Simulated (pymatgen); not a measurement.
# Indexing a cubic powder pattern

The plot shows the powder lines of a cubic crystal, for neutrons of 1.594 Å. The first five lines stand at 2θ = 34.54°, 40.10°, 58.00°, 69.29° and 72.85°. What is the lattice, and how long is the edge of its cell?

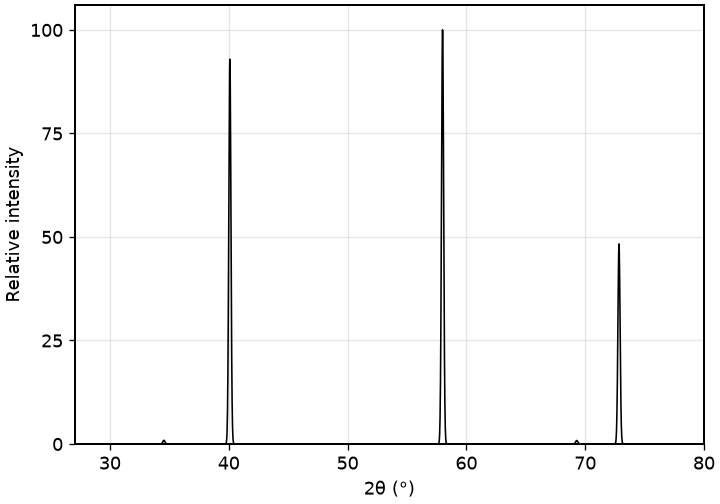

**Answer.**

For a cubic cell sin² θ = λ²(h² + k² + l²)/(4a²), so the values of sin² θ stand to each other as sums of three squares. Divided by the first they become whole only when multiplied by 3:

| 2θ (°) | sin² θ | ratio to the first | × 3 | hkl | a (Å) |
| --- | --- | --- | --- | --- | --- |
| 34.54 | 0.08813 | 1.000 | 3 | 111 | 4.650 |
| 40.10 | 0.11754 | 1.334 | 4 | 200 | 4.649 |
| 58.00 | 0.23504 | 2.667 | 8 | 220 | 4.650 |
| 69.29 | 0.32318 | 3.667 | 11 | 311 | 4.650 |
| 72.85 | 0.35256 | 4.000 | 12 | 222 | 4.650 |

The sums 3, 4, 8, 11, 12 belong to indices that are all even or all odd ((111), (200), (220), (311), (222)), which marks a face-centred lattice. Each line then gives a = λ√(h² + k² + l²)/(2 sin θ); the mean is 4.650 Å. The pattern is a simulation for HfC, whose cell in it measures 4.650 Å. Lines under 0.5 % of the strongest are left out.

Measured cost: 3.1 s on 1 thread of Arm Neoverse N1, shared host (pymatgen, neutron powder pattern, HfC).
